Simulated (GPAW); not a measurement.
# The band structure of KCl

KCl (space group Pm3̄m, No. 221), with a = 3.839 Å. These bands were calculated in GPAW with the LDA functional (a plane-wave cutoff of 450 eV). Dots are the computed points. Zero is the top of the valence band.

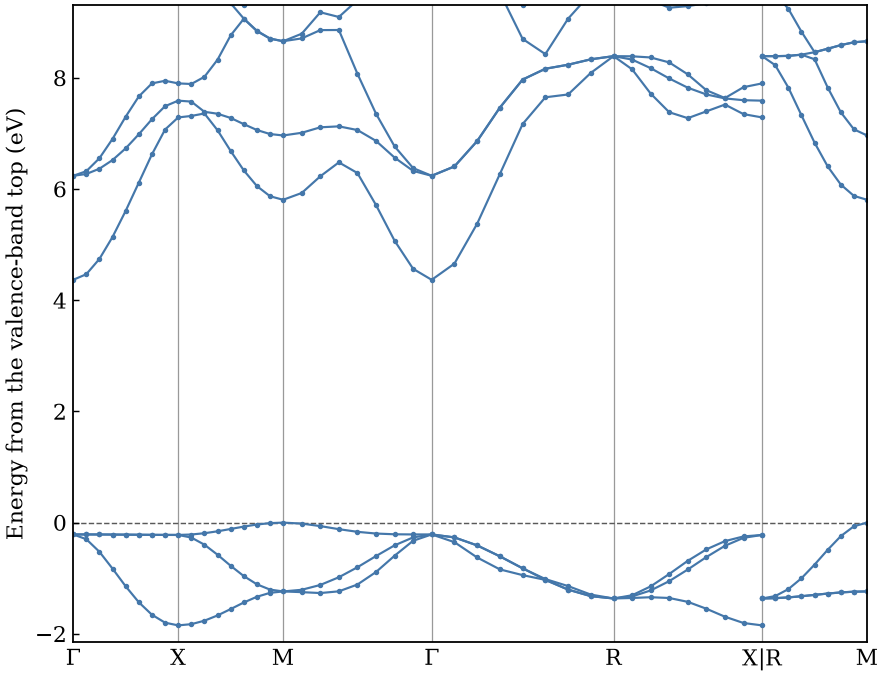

On the lines shown, the highest filled state is at M, the lowest empty one at Γ. That makes an indirect gap of 4.37 eV. Vertical transitions start at 4.58 eV, at Γ. The uppermost set of filled bands, three in number, spans 1.8 eV on these lines. Gaps from LDA tend to fall short of measured ones, often by a third or more. KCl normally takes another structure (Fm3̄m).

| point | highest filled (eV) | lowest empty (eV) | difference (eV) |
| --- | --- | --- | --- |
| Γ | −0.21 | 4.37 | 4.58 |
| X | −0.22 | 7.29 | 7.51 |
| M | 0.00 | 5.81 | 5.81 |
| R | −1.36 | 8.39 | 9.76 |

Wall times in the study that this comes from, which may hold more runs than are used here (GPAW, LDA, KCl, 2 atoms, cutoff 450 eV), all on 4 MPI ranks of Arm Neoverse V1, shared host:

| run | k-mesh | wall time |
| --- | --- | --- |
| SCF | 6×6×6 | 4.8 s |
| bands | – | 6.2 s |

Each time is that of one step. Some steps read the files of earlier runs, which need not all be listed here.
